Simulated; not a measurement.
Geometry relaxation, with input and output: InP₃ (part 1 of 2)

The run: geometry relaxation of InP₃ (8 atoms in the cell). Method and program: DFT r2SCAN, scalar-relativistic, plane waves, PAW, no spin polarisation.

The structure derives from an entry of the Crystallography Open Database. It belongs to a series of runs on one base structure; here: structure reported for this formula (R-3m, No. 166). Figures and captions count atoms from 1; the log counts them from 0 in places.

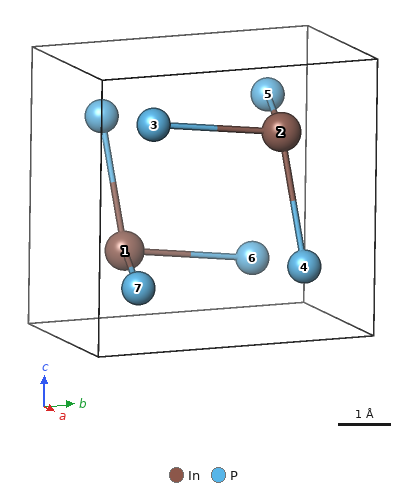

*The input geometry (ball-and-stick view of the cell of the calculation, seen slightly off an axis; atoms are numbered from 1 in the order of the input). An atom can appear more than once, as a periodic image.*

Near neighbours in the periodic cell (some may lie outside the picture): In has 6 P at 2.64 to 2.90 Å; P has 2 In at 2.64 to 2.90 Å and 2 P at 2.20 Å.

**Key numbers**

- outcome: converged
- space group (tolerance 0.01 Å): R-3m (166)
- electrons treated: 56
- free energy: −15779.7786 eV
- Fermi energy: 7.891 eV
- gap on the k-point mesh: none (metallic)
- pressure: 0.03 GPa
- final volume: 163.41 Å³
- largest force (length of the vector) at the end: 0.007 eV/Å
- final cell: a = 5.479 Å, b = 5.479 Å, c = 5.479 Å, α = 86.11°, β = 86.11°, γ = 86.11°
- hardware: 1 thread of Arm Neoverse V2, 24 GiB of memory available, shared host
- wall time: 2.4 min
- peak memory: 0.76 GiB

**The input**
```yaml
crystal:
  lattice:
    - [3.7244993001, 2.1503406735, 3.295]
    - [-3.7244993001, 2.1503406735, 3.295]
    - [0.0, -4.300681347, 3.295]
  atoms:
    - { symbol: In, position: [0.2755, 0.2755, 0.2755] }
    - { symbol: In, position: [0.7245, 0.7245, 0.7245] }
    - { symbol: P, position: [0.7963, 0.2414, 0.7963] }
    - { symbol: P, position: [0.7963, 0.7963, 0.2414] }
    - { symbol: P, position: [0.2414, 0.7963, 0.7963] }
    - { symbol: P, position: [0.2037, 0.7586, 0.2037] }
    - { symbol: P, position: [0.7586, 0.2037, 0.2037] }
    - { symbol: P, position: [0.2037, 0.2037, 0.7586] }
basis:
  ecutwfc: 500
kpoints:
  mp_grid: { grid: [6, 6, 6] }
hamiltonian:
  xc: r2scan
scf:
  occupations: { method: gaussian, width: 0.01 }
output:
  forces: true
  stress: true
  eigenvalues: true
relax:
  adjacent_minimum: "off"
  f_tol: 0.01
  max_steps: 80
  cell: { stress_tol: 0.05 }
```

Command:
```bash
dft run input.yaml --threads 1 --pin off --max-ram 3072MiB --backend cpu --events-out ev --progress --plain --runs-dir out
```

**Log**
```
Engine: dft, aarch64-unknown-linux-gnu
Pseudopotentials: kind: paw
Pseudopotential: In, paw, valence charge 13, recommended cutoff 500 eV (meta_gga), In.paw
Pseudopotential: P, paw, valence charge 5, recommended cutoff 500 eV (meta_gga), P.paw
Functional definition: r2SCAN
  parameter k0 = 0.174
  parameter k1 = 0.065
  parameter a1 = 4.9479
  exchange = r2scan_x(k0 = k0, k1 = k1, a1 = a1)
  correlation = r2scan_c
Crystal: 8 atoms, lattice volume = 158.337 Å³
Basis set: ecut = 500 eV, 4009 PW (Γ), exchange–correlation on 160×160×160 points (64 copies of the dense FFT grid, shifted against one another)
Bands: 36, of which v1, the nominal top of the filled ones, is band 28 counted from 1 (27 counted from 0)
Symmetry: 12 space group operations
Space group: R-3m (ITA 166), of the structure as read, at distance tolerance 5.4e-5 Å
k-points: 32 of 216
Non-local potential: In, projectors of the file, l = 0: 2, l = 1: 2, l = 2: 2, l = 3: 2
Non-local potential: P, projectors of the file, l = 0: 2, l = 1: 2, l = 2: 2
PAW form: soft (Blöchl's): semilocal exchange-correlation on the pseudo side does not see the compensation charge
PAW frozen core: In, regenerated for the run's functional (the file was generated under x = pbe(κ = 0.804, μ = 0.2195149727645171), c = pbe(β = 0.06672455060314922))
PAW frozen core: P, regenerated for the run's functional (the file was generated under x = pbe(κ = 0.804, μ = 0.2195149727645171), c = pbe(β = 0.06672455060314922))
PAW one-centre angular grid: In, 590 points (default); XC on 289 of its mesh's 2783 points in the sphere
PAW one-centre angular grid: P, 302 points (default); XC on 160 Gauss nodes
Initial density: superposition of atomic densities (neutral atoms: chi_scale 0, normalization atom), corrected by the library's trained network
Initial wavefunctions: pseudopotential atomic-orbital guess
Functional: x = r2scan, c = r2scan; τ floored in thin density (d = 2e-4 eV/Å³)
SCF iter   1: F=—  HF=-15779.666024 eV  |F-HF|=—  |Δ(HF+E_count)|=         —  Δρ=6.65e-3  dr2=4.81e-2  dr2_τ=5.29e-2  ethr=1.77e-3  ⟨swp⟩=9.2  Hψ=6316  notcnv=0
preconditioner: auto → Resta (q_TF=auto, 2.294 Å⁻¹)  ε∞=4.2  [insulator: Δε(μ)=0.020 eV  Ē_g=12.391 eV  σ=0.010 eV  W_gap=0.66  n_scr=26 (ndim 8)  ℏωp=22.1 eV  f_vac=0.000  D(μ)=2.23/eV (n_scr^D=6)  ε∞_Penn≈4.2]
SCF iter   2: F=—  HF=-15779.743902 eV  |F-HF|=—  |Δ(HF+E_count)|=   7.79e-2  Δρ=3.53e-3  dr2=1.27e-2  dr2_τ=3.37e-4  ethr=8.58e-5  ⟨swp⟩=3.0  Hψ=2653  notcnv=0  defer=74
SCF iter   3: F=—  HF=-15779.745550 eV  |F-HF|=—  |Δ(HF+E_count)|=   1.65e-3  Δρ=1.07e-3  dr2=1.20e-3  dr2_τ=3.23e-5  ethr=2.27e-5  ⟨swp⟩=3.1  Hψ=2127  notcnv=0  defer=74
SCF iter   4: F=—  HF=-15779.745993 eV  |F-HF|=—  |Δ(HF+E_count)|=   4.43e-4  Δρ=1.59e-4  dr2=3.54e-5  dr2_τ=3.27e-6  ethr=2.15e-6  ⟨swp⟩=3.0  Hψ=2157  notcnv=0  defer=74
SCF iter   5: F=—  HF=-15779.746019 eV  |F-HF|=—  |Δ(HF+E_count)|=   2.67e-5  Δρ=3.72e-5  dr2=2.50e-6  dr2_τ=7.23e-8  ethr=6.33e-8  ⟨swp⟩=3.0  Hψ=2360  notcnv=0  defer=74
SCF iter   6: F=-15779.746021 eV  HF=-15779.746021 eV  |F-HF|=8.14e-9  |Δ(HF+E_count)|=   1.28e-6  Δρ=7.46e-6  dr2=9.00e-8  dr2_τ=1.25e-8  ethr=1.79e-10  ⟨swp⟩=11.4  Hψ=6800  notcnv=0
SCF 1 converged in 6 iterations: F = -15779.746021 eV  dr2 = 9.00e-8
  greatest PAW one-centre occupation: 0.983 electrons in one spin orbital (limit 2), on the In atom at site 1 (counted from 0), in its partial waves of l = 2
relax step   1: F+E_penalty+E_count = -15779.74602066 eV  Δ(F+E_penalty+E_count) = +0.000e0 eV  max|allowed force component| = 6.613e-2 eV/Å  Δτ_max = 0.0000 Å  P = +1.577 GPa  Ω = 158.337 Å³  (6 SCF iters, dr2 threshold 1.00e-7 eV, accepted)
Crystal: 8 atoms, lattice volume = 166.530 Å³
Basis set: ecut = 500 eV, 4207 PW (Γ), exchange–correlation on 160×160×160 points (64 copies of the dense FFT grid, shifted against one another)
Initial density: handed on by an earlier stage of this run
Initial wavefunctions: those handed on with the density
iter 1 solved again at ethr=4.64e-5 eV; its pass at ethr=3.10e-3 eV (dr2=2.60e-2 eV) is discarded
SCF iter   1: F=—  HF=-15779.602969 eV  |F-HF|=—  |Δ(HF+E_count)|=         —  Δρ=3.93e-3  dr2=2.63e-2  dr2_τ=1.25e-1  ethr=4.64e-5  ⟨swp⟩=3.2  Hψ=7142  notcnv=0
preconditioner: auto → Kerker (q_TF=auto, 2.275 Å⁻¹)  [metal: Δε(μ)=0.007 eV  Ē_g=12.200 eV  σ=0.010 eV  W_gap=0.37  n_scr=26 (ndim 8)  ℏωp=21.5 eV  f_vac=0.001  D(μ)=6.23/eV (n_scr^D=44)]
SCF iter   2: F=—  HF=-15779.762243 eV  |F-HF|=—  |Δ(HF+E_count)|=   1.59e-1  Δρ=2.43e-3  dr2=8.21e-3  dr2_τ=3.42e-4  ethr=4.64e-5  ⟨swp⟩=4.1  Hψ=2801  notcnv=0
SCF iter   3: F=—  HF=-15779.762561 eV  |F-HF|=—  |Δ(HF+E_count)|=   3.18e-4  Δρ=1.32e-3  dr2=2.58e-3  dr2_τ=2.48e-5  ethr=1.47e-5  ⟨swp⟩=2.1  Hψ=1578  notcnv=0
SCF iter   4: F=—  HF=-15779.763024 eV  |F-HF|=—  |Δ(HF+E_count)|=   4.63e-4  Δρ=2.34e-4  dr2=1.24e-4  dr2_τ=1.55e-6  ethr=4.61e-6  ⟨swp⟩=2.4  Hψ=1837  notcnv=0
SCF iter   5: F=—  HF=-15779.763055 eV  |F-HF|=—  |Δ(HF+E_count)|=   3.09e-5  Δρ=5.34e-5  dr2=7.56e-6  dr2_τ=3.70e-7  ethr=2.21e-7  ⟨swp⟩=3.0  Hψ=2174  notcnv=0
SCF iter   6: F=—  HF=-15779.763055 eV  |F-HF|=—  |Δ(HF+E_count)|=   5.81e-7  Δρ=1.88e-5  dr2=1.40e-6  dr2_τ=1.03e-8  ethr=1.35e-8  ⟨swp⟩=2.2  Hψ=2032  notcnv=0
SCF iter   7: F=-15779.763055 eV  HF=-15779.763055 eV  |F-HF|=7.55e-8  |Δ(HF+E_count)|=   7.52e-8  Δρ=7.17e-6  dr2=1.97e-7  dr2_τ=2.25e-9  ethr=1.43e-9  ⟨swp⟩=7.2  Hψ=5120  notcnv=0
SCF 2 converged in 7 iterations: F = -15779.763055 eV  dr2 = 1.97e-7
relax step   2: F+E_penalty+E_count = -15779.76305518 eV  Δ(F+E_penalty+E_count) = -1.703e-2 eV  max|allowed force component| = 7.548e-2 eV/Å  Δτ_max = 0.0417 Å  P = -1.005 GPa  Ω = 166.530 Å³  energy of the carried Pulay correction = -8.733e-4 eV  (7 SCF iters, dr2 threshold 8.00e-7 eV, accepted)
Crystal: 8 atoms, lattice volume = 163.720 Å³
Basis set: ecut = 500 eV, 4087 PW (Γ), exchange–correlation on 160×160×160 points (64 copies of the dense FFT grid, shifted against one another)
iter 1 solved again at ethr=6.67e-6 eV; its pass at ethr=3.10e-3 eV (dr2=3.73e-3 eV) is discarded
SCF iter   1: F=—  HF=-15779.739525 eV  |F-HF|=—  |Δ(HF+E_count)|=         —  Δρ=1.60e-3  dr2=3.87e-3  dr2_τ=2.79e-2  ethr=6.67e-6  ⟨swp⟩=3.9  Hψ=7079  notcnv=0
preconditioner: auto → Resta (q_TF=auto, 2.282 Å⁻¹)  ε∞=4.1  [insulator: Δε(μ)=0.034 eV  Ē_g=12.250 eV  σ=0.010 eV  W_gap=0.98  n_scr=26 (ndim 8)  ℏωp=21.7 eV  f_vac=0.000  D(μ)=0.26/eV (n_scr^D=0)  ε∞_Penn≈4.1]
SCF iter   2: F=—  HF=-15779.776454 eV  |F-HF|=—  |Δ(HF+E_count)|=   3.69e-2  Δρ=8.35e-4  dr2=1.12e-3  dr2_τ=5.64e-5  ethr=6.67e-6  ⟨swp⟩=3.9  Hψ=2911  notcnv=0
SCF iter   3: F=—  HF=-15779.776518 eV  |F-HF|=—  |Δ(HF+E_count)|=   6.41e-5  Δρ=5.21e-4  dr2=4.27e-4  dr2_τ=5.77e-6  ethr=1.99e-6  ⟨swp⟩=1.2  Hψ=1189  notcnv=0
SCF iter   4: F=—  HF=-15779.776588 eV  |F-HF|=—  |Δ(HF+E_count)|=   6.99e-5  Δρ=5.20e-5  dr2=4.14e-6  dr2_τ=1.32e-7  ethr=7.62e-7  ⟨swp⟩=2.7  Hψ=2006  notcnv=0
SCF iter   5: F=-15779.776590 eV  HF=-15779.776590 eV  |F-HF|=7.58e-8  |Δ(HF+E_count)|=   2.33e-6  Δρ=1.33e-5  dr2=3.22e-7  dr2_τ=1.57e-8  ethr=1.43e-9  ⟨swp⟩=9.0  Hψ=6229  notcnv=0
SCF 3 converged in 5 iterations: F = -15779.776590 eV  dr2 = 3.22e-7
relax step   3: F+E_penalty+E_count = -15779.77659012 eV  Δ(F+E_penalty+E_count) = -1.353e-2 eV  max|allowed force component| = 3.816e-2 eV/Å  Δτ_max = 0.0220 Å  P = -0.011 GPa  Ω = 163.720 Å³  energy of the carried Pulay correction = -5.788e-4 eV  (5 SCF iters, dr2 threshold 8.00e-7 eV, accepted)
Crystal: 8 atoms, lattice volume = 163.258 Å³
Basis set: ecut = 500 eV, 4099 PW (Γ), exchange–correlation on 160×160×160 points (64 copies of the dense FFT grid, shifted against one another)
iter 1 solved again at ethr=1.24e-6 eV; its pass at ethr=3.10e-3 eV (dr2=6.95e-4 eV) is discarded
SCF iter   1: F=—  HF=-15779.771977 eV  |F-HF|=—  |Δ(HF+E_count)|=         —  Δρ=7.55e-4  dr2=6.80e-4  dr2_τ=6.03e-3  ethr=1.24e-6  ⟨swp⟩=4.0  Hψ=6855  notcnv=0
preconditioner: auto → Resta (q_TF=auto, 2.283 Å⁻¹)  ε∞=4.2  [insulator: Δε(μ)=0.025 eV  Ē_g=12.253 eV  σ=0.010 eV  W_gap=0.93  n_scr=26 (ndim 8)  ℏωp=21.7 eV  f_vac=0.000  D(μ)=0.64/eV (n_scr^D=0)  ε∞_Penn≈4.2]
SCF iter   2: F=—  HF=-15779.777840 eV  |F-HF|=—  |Δ(HF+E_count)|=   5.86e-3  Δρ=3.97e-4  dr2=2.06e-4  dr2_τ=9.52e-6  ethr=1.21e-6  ⟨swp⟩=3.1  Hψ=2802  notcnv=0
SCF iter   3: F=—  HF=-15779.777874 eV  |F-HF|=—  |Δ(HF+E_count)|=   3.39e-5  Δρ=2.34e-4  dr2=7.03e-5  dr2_τ=1.12e-6  ethr=3.68e-7  ⟨swp⟩=1.4  Hψ=1170  notcnv=0
SCF iter   4: F=—  HF=-15779.777894 eV  |F-HF|=—  |Δ(HF+E_count)|=   2.02e-5  Δρ=1.83e-5  dr2=5.89e-7  dr2_τ=3.56e-8  ethr=1.26e-7  ⟨swp⟩=2.4  Hψ=1867  notcnv=0
SCF iter   5: F=-15779.777894 eV  HF=-15779.777894 eV  |F-HF|=4.83e-8  |Δ(HF+E_count)|=   5.45e-7  Δρ=5.62e-6  dr2=5.63e-8  dr2_τ=1.08e-9  ethr=1.91e-10  ⟨swp⟩=8.2  Hψ=6038  notcnv=0
SCF 4 converged in 5 iterations: F = -15779.777894 eV  dr2 = 5.63e-8
relax step   4: F+E_penalty+E_count = -15779.77789439 eV  Δ(F+E_penalty+E_count) = -1.304e-3 eV  max|allowed force component| = 1.820e-2 eV/Å  Δτ_max = 0.0106 Å  P = +0.083 GPa  Ω = 163.258 Å³  energy of the carried Pulay correction = -5.299e-4 eV  (5 SCF iters, dr2 threshold 1.07e-7 eV, accepted)
Crystal: 8 atoms, lattice volume = 163.407 Å³
iter 1 solved again at ethr=3.20e-8 eV; its pass at ethr=3.10e-3 eV (dr2=1.79e-5 eV) is discarded
SCF iter   1: F=—  HF=-15779.777943 eV  |F-HF|=—  |Δ(HF+E_count)|=         —  Δρ=1.03e-4  dr2=2.04e-5  dr2_τ=3.59e-5  ethr=3.20e-8  ⟨swp⟩=3.0  Hψ=6484  notcnv=0
preconditioner: auto → Resta (q_TF=auto, 2.282 Å⁻¹)  ε∞=4.1  [insulator: Δε(μ)=0.023 eV  Ē_g=12.249 eV  σ=0.010 eV  W_gap=0.89  n_scr=26 (ndim 8)  ℏωp=21.7 eV  f_vac=0.000  D(μ)=0.80/eV (n_scr^D=0)  ε∞_Penn≈4.1]
SCF iter   2: F=—  HF=-15779.778007 eV  |F-HF|=—  |Δ(HF+E_count)|=   6.42e-5  Δρ=5.43e-5  dr2=3.57e-6  dr2_τ=1.51e-7  ethr=3.20e-8  ⟨swp⟩=2.0  Hψ=2047  notcnv=0
SCF iter   3: F=—  HF=-15779.778008 eV  |F-HF|=—  |Δ(HF+E_count)|=   5.46e-7  Δρ=2.46e-5  dr2=7.10e-7  dr2_τ=1.10e-8  ethr=6.37e-9  ⟨swp⟩=2.2  Hψ=1483  notcnv=0
SCF iter   4: F=-15779.778008 eV  HF=-15779.778008 eV  |F-HF|=4.99e-9  |Δ(HF+E_count)|=   2.91e-7  Δρ=3.08e-6  dr2=1.38e-8  dr2_τ=3.51e-10  ethr=4.17e-11  ⟨swp⟩=5.4  Hψ=6517  notcnv=0
SCF 5 converged in 4 iterations: F = -15779.778008 eV  dr2 = 1.38e-8
relax step   5: F+E_penalty+E_count = -15779.77800829 eV  Δ(F+E_penalty+E_count) = -1.139e-4 eV  max|allowed force component| = 7.136e-3 eV/Å  Δτ_max = 0.0013 Å  P = +0.028 GPa  Ω = 163.407 Å³  energy of the carried Pulay correction = -5.456e-4 eV  (4 SCF iters, dr2 threshold 2.34e-8 eV, accepted)
Initial wavefunctions: pseudopotential atomic-orbital guess (no wavefunctions were taken with the density)
iter 1 solved again at ethr=4.48e-7 eV; its pass at ethr=3.10e-3 eV (dr2=2.51e-4 eV) is discarded
SCF iter   1: F=—  HF=-15779.778602 eV  |F-HF|=—  |Δ(HF+E_count)|=         —  Δρ=2.57e-5  dr2=1.35e-7  dr2_τ=8.36e-7  ethr=4.48e-7  ⟨swp⟩=4.2  Hψ=10184  notcnv=0
eigensolver tolerance schedule: the retry pair's looser diagonalisation over-reported the residual by 1854.50 of it (diagonalisation noise at 0.37 of the residual, at the tolerance the schedule requests for it); recorded, not acted on — ethr = c·dr2/N_el stays at c = 1.0e-1
preconditioner: auto → Resta (q_TF=auto, 2.282 Å⁻¹)  ε∞=4.1  [insulator: Δε(μ)=0.023 eV  Ē_g=12.249 eV  σ=0.010 eV  W_gap=0.90  n_scr=26 (ndim 8)  ℏωp=21.7 eV  f_vac=0.000  D(μ)=0.78/eV (n_scr^D=0)  ε∞_Penn≈4.1]
SCF iter   2: F=—  HF=-15779.778603 eV  |F-HF|=—  |Δ(HF+E_count)|=   5.67e-7  Δρ=1.35e-5  dr2=3.89e-8  dr2_τ=3.39e-8  ethr=2.42e-10  ⟨swp⟩=3.3  Hψ=2509  notcnv=0
SCF iter   3: F=—  HF=-15779.778603 eV  |F-HF|=—  |Δ(HF+E_count)|=   3.14e-7  Δρ=1.49e-6  dr2=1.39e-9  dr2_τ=3.72e-10  ethr=6.95e-11  ⟨swp⟩=2.0  Hψ=2048  notcnv=0
SCF iter   4: F=—  HF=-15779.778603 eV  |F-HF|=—  |Δ(HF+E_count)|=   3.23e-9  Δρ=2.20e-7  dr2=9.60e-11  dr2_τ=1.03e-11  ethr=2.48e-12  ⟨swp⟩=2.0  Hψ=2050  notcnv=0
SCF iter   5: F=-15779.778603 eV  HF=-15779.778603 eV  |F-HF|=0.00e0  |Δ(HF+E_count)|=  4.37e-11  Δρ=7.62e-8  dr2=1.27e-11  dr2_τ=8.03e-13  ethr=1.00e-12  ⟨swp⟩=6.2  Hψ=4730  notcnv=0
SCF 6 converged in 5 iterations: F = -15779.778603 eV  dr2 = 1.27e-11
relax step   6: F+E_penalty+E_count = -15779.77860306 eV  Δ(F+E_penalty+E_count) = -5.948e-4 eV  max|allowed force component| = 7.088e-3 eV/Å  Δτ_max = 0.0000 Å  P = +0.030 GPa  Ω = 163.407 Å³  stress off target by 4.08e-2 GPa  SCF on the basis re-selected at this cell (its energy is not comparable with the rows above)  (5 SCF iters)
```

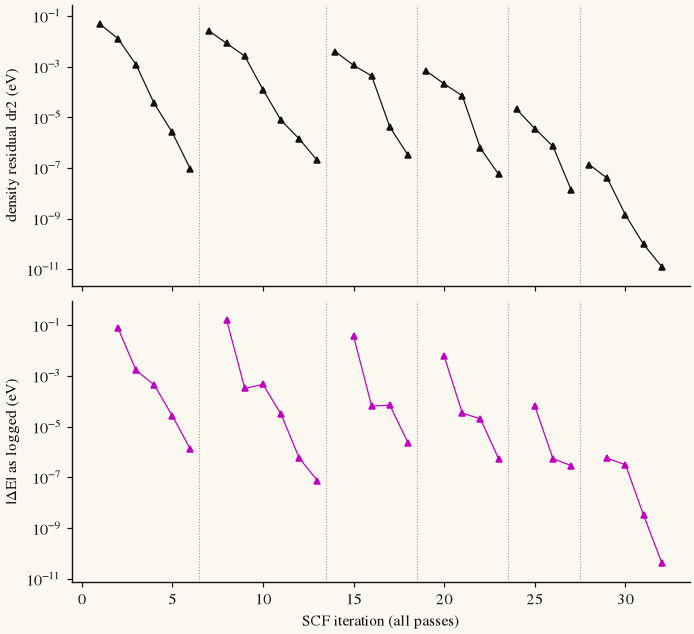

*Convergence of the self-consistent field: density residual dr2 and size of the energy change against the SCF iteration. The dotted lines part the SCF passes of the relaxation: geometry steps, rejected trials and re-solves on a re-selected basis.*

The 6 passes take 4 to 7 iterations each, 32 in all.
